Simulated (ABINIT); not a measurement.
# SnS2 (Berndtite-2T): bands and cutoff in G0W0 with ABINIT

Aim: raise bands and screening cutoff together for SnS2 (Berndtite-2T) and follow gap and time.

Program: ABINIT 10.8.3. Level of theory: PBE and many-body steps on it, plane waves. Results are calculated unless marked as measured.

The database entry behind the starting cell differs from later determinations by our own check (c about 0.5 % short), so it need not match the best structure at ambient conditions.

**1. Starting point**

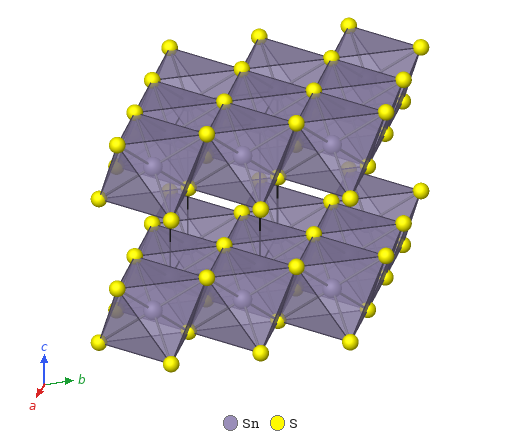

The cell as given, from a free direction (tin purple, sulfur yellow). 2×2×1 cells are drawn. Some periodic images of atoms are drawn too.

The cell and positions come from the Crystallography Open Database and are kept as given unless a step says otherwise.

**2. Empty states on the mesh, 3×3×2 mesh, 819 bands**

This step: ABINIT 10.8.3; DFT, PBE, plane waves, norm-conserving pseudopotentials.

The sums over transitions need many empty states on a uniform mesh; this step solves for them.

Contents of run.abi:

```
acell 3*1.0 Angstrom
rprim 
  3.639000000016 -0.000000000004 0.000000000000
  -1.819500000005 3.151466444388 0.000000000000
  0.000000000000 0.000000000000 5.868000000000
ntypat 2
znucl 50 16
natom 3
typat 1 2 2
xred 
  0.000000000000 0.000000000000 0.000000000000
  0.333333333333 0.666666666667 0.250000000000
  0.666666666667 0.333333333333 0.750000000000
pp_dirpath "pseudos"
pseudos "Sn.upf, S.upf"
ecut 38
ngkpt 3 3 2
nshiftk 1
shiftk 0 0 0
kptopt 1
chksymbreak 0
irdden 1
istwfk *1
nband 819
prtvol 0
optdriver 6
gwr_task "HDIAGO"
paral_kgb 0
occopt 1
indata_prefix "in"
outdata_prefix "out"
tmpdata_prefix "tmp"
```

Command:

```console
OMP_NUM_THREADS=1 mpirun -n 8 abinit run.abi > log
```

Output:

```text
.Version 10.8.3 of ABINIT. v10.8.2 released Aug 2026.

 Symmetries : space group P-3 m 1 (#164); Bravais hP (primitive hexag.)
[... echo of the input left out ...]
== DATASET  1 ==================================================================
-   mpi_nproc: 8, omp_nthreads: 1 (-1 if OMP is not activated)

--- !DatasetInfo
iteration_state: {dtset: 1, }
dimensions: {natom: 3, nkpt: 6, mband: 819, nsppol: 1, nspinor: 1, nspden: 1, mpw: 5155, }
cutoff_energies: {ecut:  38.0, pawecutdg:  -1.0, }
[...]
Indirect band gap semiconductor
 Fundamental gap:     1.903 (eV)
   VBM:     4.862 (eV) at k: [ 0.0000E+00,  0.0000E+00,  0.0000E+00]
   CBM:     6.765 (eV) at k: [ 3.3333E-01,  0.0000E+00,  5.0000E-01]
 Direct gap:         1.967 (eV) at k: [ 0.0000E+00,  0.0000E+00,  0.0000E+00]

== END DATASET(S) ==============================================================
================================================================================

 -outvars: echo values of variables after computation  --------
           etotal      0.0000000000E+00
            nband         819
             nkpt           6
          spgroup         164
 [... the other variables as echoed above ...]

 Calculation completed.
```

It took 85 s on 8 MPI ranks of Arm Neoverse V2, shared host; peak memory 11 GiB; 11 min of CPU time.

This step gave:

| Quantity | Value |
| --- | --- |
| gap | 1.903 eV |
| k of the valence top | 0, 0, 0 |
| k of the conduction bottom | 0.3333, 0, 0.5 |
| least direct gap | 1.967 eV |
| k points computed | 6 |
| lowest point of the top converged band, above the valence top | 287.2309 eV |

On this mesh the gap is 1.903 eV.

The density comes from a self-consistent run that is not shown.

**3. Screening, 3×3×2 mesh, 174 bands, screening to 127.6 eV**

The RPA dielectric matrix is built and inverted for each q.

This step: RPA screening on PBE, plane waves, norm-conserving pseudopotentials.

run.abi: that of step 2 with these lines changed.

```diff
@@ -21,10 +21,11 @@
 chksymbreak 0
-irdden 1
 istwfk *1
-nband 819
-prtvol 0
-optdriver 6
-gwr_task "HDIAGO"
-paral_kgb 0
 occopt 1
+irdwfk 1
+optdriver 3
+nband 174
+ecuteps 4.69
+inclvkb 2
+awtr 1
+symchi 1
 indata_prefix "in"
```

Output:

```text
.Version 10.8.3 of ABINIT. v10.8.2 released Aug 2026.

 Symmetries : space group P-3 m 1 (#164); Bravais hP (primitive hexag.)
[... echo of the input left out ...]
== DATASET  1 ==================================================================
-   mpi_nproc: 8, omp_nthreads: 1 (-1 if OMP is not activated)

--- !DatasetInfo
iteration_state: {dtset: 1, }
dimensions: {natom: 3, nkpt: 6, mband: 174, nsppol: 1, nspinor: 1, nspden: 1, mpw: 5155, }
cutoff_energies: {ecut:  38.0, pawecutdg:  -1.0, }
electrons: {nelect:   3.40000000E+01, charge:   0.00000000E+00, occopt:   1.00000000E+00, tsmear:   1.00000000E-02, }

 SCREENING: Calculation of the susceptibility and dielectric matrices

 Based on a program developped by R.W. Godby, V. Olevano, G. Onida, and L. Reining.
 Incorporated in ABINIT by V. Olevano, G.-M. Rignanese, and M. Torrent.
.Using double precision arithmetic ; gwpc =  8

[... cell and pseudopotentials left out ...]
--------------------------------------------------------------------------------

 ==== K-mesh for the wavefunctions ====
 Number of points in the irreducible wedge :     6
[... list of points left out ...]
 Together with 12 symmetry operations and time-reversal symmetry
 yields    18 points in the full Brillouin Zone.

 ==== Q-mesh for the screening function ====
 Number of points in the irreducible wedge :     6
[... list of points left out ...]
 Together with 12 symmetry operations and time-reversal symmetry
 yields    18 points in the full Brillouin Zone.

 setmesh: FFT mesh size selected  =    24x   24x   45
          total number of points  =        25920

 vcoul_init : cutoff-mode = AUXILIARY_FUNCTION
 q-points for optical limit:   1
     1)      0.000010    0.000020    0.000030

- screening: taking advantage of time-reversal symmetry
- Maximum band index for partially occupied states nbvw = 17
- Remaining bands to be divided among processors   nbcw = 157
- Number of bands treated by each node ~19

 Number of electrons calculated from density =   34.0000; Expected =   34.0000
 average of density, n =  0.074868
 r_s =    1.4719
 omega_plasma =   26.3939 [eV]

 calculating chi0 at frequencies [eV] :
  1    0.000000E+00    0.000000E+00
  2    0.000000E+00    2.639395E+01

--------------------------------------------------------------------------------
  q-point number  1        q = ( 0.000000, 0.000000, 0.000000) [r.l.u.]
--------------------------------------------------------------------------------
[... chi0 elements left out ...]
 For q-point:  0.000010 0.000020 0.000030
  dielectric constant =  11.0442
  dielectric constant without local fields =  12.8437

  Average fulfillment of the sum rule on Im[epsilon] for q-point    1 :     72.92  [%]
[... wings left out ...]
  q-point number  2        q = ( 0.333333, 0.000000, 0.000000) [r.l.u.]
--------------------------------------------------------------------------------
[... chi0 elements left out ...]
  Average fulfillment of the sum rule on Im[epsilon] for q-point    2 :     76.71  [%]

 [... 4 further q-points ...]
```

Elapsed: 15 s, on 8 MPI ranks; peak memory 1.5 GiB.

Numbers from this step:

| Property | Result |
| --- | --- |
| ε∞ with local fields, on this mesh, along the program's q direction | 11.04 |
| the same without local fields | 12.84 |
| plasma frequency | 26.39 eV |
| plane waves in the screening matrix | 233 |

Local fields lower ε∞ by 14 %. On a Γ-centred mesh this coarse the value itself is usually too large, while a short band sum pulls it down.

**4. 174 bands, 127.6 eV**

The self-energy is evaluated for the states that the input lists, and the levels follow from it, in one-shot runs by the linearised quasiparticle equation.

This step: G0W0 on PBE, plane waves, norm-conserving pseudopotentials.

run.abi: that of step 3 with these lines changed.

```diff
@@ -24,8 +24,19 @@
 irdwfk 1
-optdriver 3
+optdriver 4
 nband 174
+gwcalctyp 0
+ecutsigx 38
+symsigma 1
+nkptgw 3
+kptgw 
+  0.0000000000 0.0000000000 0.0000000000
+  0.3333333333 0.0000000000 0.5000000000
+  0.0000000000 0.0000000000 0.5000000000
+bdgw 
+  15 19
+  16 19
+  16 19
 ecuteps 4.69
-inclvkb 2
-awtr 1
-symchi 1
+irdscr 1
+ppmodel 1
 indata_prefix "in"
```

Output:

```text
.Version 10.8.3 of ABINIT. v10.8.2 released Aug 2026.

 Symmetries : space group P-3 m 1 (#164); Bravais hP (primitive hexag.)
[... echo of the input left out ...]
== DATASET  1 ==================================================================
-   mpi_nproc: 8, omp_nthreads: 1 (-1 if OMP is not activated)

--- !DatasetInfo
iteration_state: {dtset: 1, }
dimensions: {natom: 3, nkpt: 6, mband: 174, nsppol: 1, nspinor: 1, nspden: 1, mpw: 5155, }
cutoff_energies: {ecut:  38.0, pawecutdg:  -1.0, }
electrons: {nelect:   3.40000000E+01, charge:   0.00000000E+00, occopt:   1.00000000E+00, tsmear:   1.00000000E-02, }

 SIGMA: Calculation of the GW corrections

 Based on a program developped by R.W. Godby, V. Olevano, G. Onida, and L. Reining.
 Incorporated in ABINIT by V. Olevano, G.-M. Rignanese, and M. Torrent.
.Using double precision arithmetic ; gwpc =  8

[... cell and pseudopotentials left out ...]
--------------------------------------------------------------------------------

 ==== K-mesh for the wavefunctions ====
 Number of points in the irreducible wedge :     6
[... list of points left out ...]
 Together with 12 symmetry operations and time-reversal symmetry
 yields    18 points in the full Brillouin Zone.

 ==== Q-mesh for screening function ====
 Number of points in the irreducible wedge :     6
[... list of points left out ...]
 Together with 12 symmetry operations and time-reversal symmetry
 yields    18 points in the full Brillouin Zone.

 vcoul_init : cutoff-mode = AUXILIARY_FUNCTION
 q-points for optical limit:   1
     1)      0.000010    0.000020    0.000030
 setmesh: FFT mesh size selected  =    36x   36x   64
          total number of points  =        82944

 Number of electrons calculated from density =   34.0000; Expected =   34.0000
 average of density, n =  0.074868
 r_s =    1.4719
 omega_plasma =   26.3939 [eV]

 === KS Band Gaps ===
  >>>> For spin  1
   Minimum direct gap =   1.9668 [eV], located at k-point      :   0.0000  0.0000  0.0000
   Fundamental gap    =   1.9035 [eV], Top of valence bands at :   0.0000  0.0000  0.0000
                                       Bottom of conduction at :   0.3333  0.0000  0.5000
 SIGMA fundamental parameters:
 PLASMON POLE MODEL  1
 number of plane-waves for SigmaX                 5155
 number of plane-waves for SigmaC and W            233
 number of plane-waves for wavefunctions          5155
 number of bands                                   174
 number of independent spin polarizations            1
 number of spinorial components                      1
 number of k-points in IBZ                           6
 number of q-points in IBZ                           6
 number of symmetry operations                      12
 number of k-points in BZ                           18
 number of q-points in BZ                           18
 number of frequencies for dSigma/dE                 9
 frequency step for dSigma/dE [eV]                0.25
 number of omega for Sigma on real axis              0
 max omega for Sigma on real axis  [eV]           0.00
 zcut for avoiding poles [eV]                     0.10

 EPSILON^-1 parameters (SCR file):
 dimension of the eps^-1 matrix on file            233
 dimension of the eps^-1 matrix used               233
 number of plane-waves for wavefunctions          5155
 number of bands                                   174
 number of q-points in IBZ                           6
 number of frequencies                               2
 number of real frequencies                          1
 number of imag frequencies                          1

 matrix elements of self-energy operator (all in [eV])

 Perturbative Calculation

--- !SelfEnergy_ee
iteration_state: {dtset: 1, }
kpoint     : [   0.000,    0.000,    0.000, ]
spin       : 1
KS_gap     :    1.967
QP_gap     :    2.898
Delta_QP_KS:    0.931
data: !SigmaeeData |
     Band     E0 <VxcDFT>   SigX SigC(E0)      Z dSigC/dE  Sig(E)    E-E0       E
       15   4.476 -13.684 -16.341   2.036   0.771  -0.298 -14.162  -0.478   3.997
       16   4.476 -13.684 -16.341   2.036   0.771  -0.298 -14.162  -0.478   3.997
       17   4.862 -13.523 -16.120   1.943   0.773  -0.294 -14.028  -0.505   4.357
       18   6.828 -13.103  -8.858  -3.711   0.798  -0.254 -12.677   0.427   7.255
       19   8.516 -10.943  -6.247  -4.281   0.808  -0.238 -10.608   0.335   8.851

--- !SelfEnergy_ee
iteration_state: {dtset: 1, }
kpoint     : [   0.333,    0.000,    0.500, ]
spin       : 1
KS_gap     :    2.444
QP_gap     :    3.341
Delta_QP_KS:    0.896
data: !SigmaeeData |
     Band     E0 <VxcDFT>   SigX SigC(E0)      Z dSigC/dE  Sig(E)    E-E0       E
       16   3.792 -12.736 -15.637   2.161   0.774  -0.292 -13.308  -0.573   3.219
[...]
--- !SelfEnergy_ee
iteration_state: {dtset: 1, }
kpoint     : [   0.000,    0.000,    0.500, ]
spin       : 1
KS_gap     :    3.371
QP_gap     :    4.354
Delta_QP_KS:    0.983
data: !SigmaeeData |
     Band     E0 <VxcDFT>   SigX SigC(E0)      Z dSigC/dE  Sig(E)    E-E0       E
[...]
17   4.615 -13.802 -16.412   2.000   0.771  -0.297 -14.273  -0.471   4.144
       18   7.986 -13.896  -9.397  -3.850   0.790  -0.266 -13.384   0.513   8.499
       19   8.596 -11.147  -6.403  -4.306   0.808  -0.237 -10.793   0.354   8.950

== END DATASET(S) ==============================================================
================================================================================

 -outvars: echo values of variables after computation  --------
           etotal      0.0000000000E+00
            nband         174
             nkpt           6
          spgroup         164
 [... the other variables as echoed above ...]

 Calculation completed.
```

Run time: 7.7 s. Hardware: 8 MPI ranks; peak memory 1.3 GiB.

This step gave:

| Property | Result |
| --- | --- |
| G0W0 gap on the points computed | 2.8 eV |
| starting gap on the mesh | 1.903 eV |
| k of the valence top | 0, 0, 0 |
| k of the conduction bottom | 0.3333, 0, 0.5 |
| Z at the valence top | 0.773 |
| Z at the conduction bottom | 0.796 |
| least direct G0W0 gap on the computed points | 2.898 eV |

The gap on the mesh goes from 1.90 eV to 2.80 eV, a correction of +0.90 eV.

**5. Screening, 3×3×2 mesh, 256 bands, screening to 169 eV**

This step: RPA screening on PBE, plane waves, norm-conserving pseudopotentials.

run.abi: that of step 4 with these lines changed.

```diff
@@ -24,19 +24,8 @@
 irdwfk 1
-optdriver 4
-nband 174
-gwcalctyp 0
-ecutsigx 38
-symsigma 1
-nkptgw 3
-kptgw 
-  0.0000000000 0.0000000000 0.0000000000
-  0.3333333333 0.0000000000 0.5000000000
-  0.0000000000 0.0000000000 0.5000000000
-bdgw 
-  15 19
-  16 19
-  16 19
-ecuteps 4.69
-irdscr 1
-ppmodel 1
+optdriver 3
+nband 256
+ecuteps 6.21
+inclvkb 2
+awtr 1
+symchi 1
 indata_prefix "in"
```

Output:

```text
.Version 10.8.3 of ABINIT. v10.8.2 released Aug 2026.

 Symmetries : space group P-3 m 1 (#164); Bravais hP (primitive hexag.)
[... echo of the input left out ...]
== DATASET  1 ==================================================================
-   mpi_nproc: 8, omp_nthreads: 1 (-1 if OMP is not activated)

--- !DatasetInfo
iteration_state: {dtset: 1, }
dimensions: {natom: 3, nkpt: 6, mband: 256, nsppol: 1, nspinor: 1, nspden: 1, mpw: 5155, }
cutoff_energies: {ecut:  38.0, pawecutdg:  -1.0, }
electrons: {nelect:   3.40000000E+01, charge:   0.00000000E+00, occopt:   1.00000000E+00, tsmear:   1.00000000E-02, }

 SCREENING: Calculation of the susceptibility and dielectric matrices

 Based on a program developped by R.W. Godby, V. Olevano, G. Onida, and L. Reining.
 Incorporated in ABINIT by V. Olevano, G.-M. Rignanese, and M. Torrent.
.Using double precision arithmetic ; gwpc =  8

[... cell and pseudopotentials left out ...]
--------------------------------------------------------------------------------

 ==== K-mesh for the wavefunctions ====
 Number of points in the irreducible wedge :     6
[... list of points left out ...]
 Together with 12 symmetry operations and time-reversal symmetry
 yields    18 points in the full Brillouin Zone.

 ==== Q-mesh for the screening function ====
 Number of points in the irreducible wedge :     6
[... list of points left out ...]
 Together with 12 symmetry operations and time-reversal symmetry
 yields    18 points in the full Brillouin Zone.

 setmesh: FFT mesh size selected  =    24x   24x   45
          total number of points  =        25920

 vcoul_init : cutoff-mode = AUXILIARY_FUNCTION
 q-points for optical limit:   1
     1)      0.000010    0.000020    0.000030

- screening: taking advantage of time-reversal symmetry
- Maximum band index for partially occupied states nbvw = 17
- Remaining bands to be divided among processors   nbcw = 239
- Number of bands treated by each node ~29

 Number of electrons calculated from density =   34.0000; Expected =   34.0000
 average of density, n =  0.074868
 r_s =    1.4719
 omega_plasma =   26.3939 [eV]

 calculating chi0 at frequencies [eV] :
  1    0.000000E+00    0.000000E+00
  2    0.000000E+00    2.639395E+01

--------------------------------------------------------------------------------
  q-point number  1        q = ( 0.000000, 0.000000, 0.000000) [r.l.u.]
--------------------------------------------------------------------------------
[... chi0 elements left out ...]
 For q-point:  0.000010 0.000020 0.000030
  dielectric constant =  11.0413
  dielectric constant without local fields =  12.8462

  Average fulfillment of the sum rule on Im[epsilon] for q-point    1 :     81.82  [%]
[... wings left out ...]
  q-point number  2        q = ( 0.333333, 0.000000, 0.000000) [r.l.u.]
--------------------------------------------------------------------------------
[... chi0 elements left out ...]
  Average fulfillment of the sum rule on Im[epsilon] for q-point    2 :     84.73  [%]

 [... 4 further q-points ...]
```

It took 24 s on 8 MPI ranks; peak memory 1.8 GiB; 3.2 min of CPU time.

Numbers from this step:

| Item | Value |
| --- | --- |
| ε∞ with local fields, on this mesh, along the program's q direction | 11.04 |
| the same without local fields | 12.85 |
| plasma frequency | 26.39 eV |
| plane waves in the screening matrix | 313 |

(Continued in part 2 of 2.)

[Paths, hosts, dates, memory and timing lines, banners, echoed tables and standing remarks are left out of the program output.]

[Logs are printed without paths, hosts, clocks, repeated set-up lines and the standing remarks that a program may print on its own settings, such as how far it seeks lower states.]

[Runs of the session that timed out or met a known fault of the program may be left out.]

[Hosts, paths, dates, database ids (printed as entryN), source tags and the programs' standing remarks are cut or masked in the printed files.]

[G0W0 gaps are taken among the corrected bands and points alone; a level outside them can change the order at an edge.]

[Where the unnamed code stands beside ABINIT at settings called matched, ABINIT's density can come from a denser mesh and the files from another edition; pairs whose starting gaps differed by over 0.03 eV were left out, so agreement reads better than it is.]
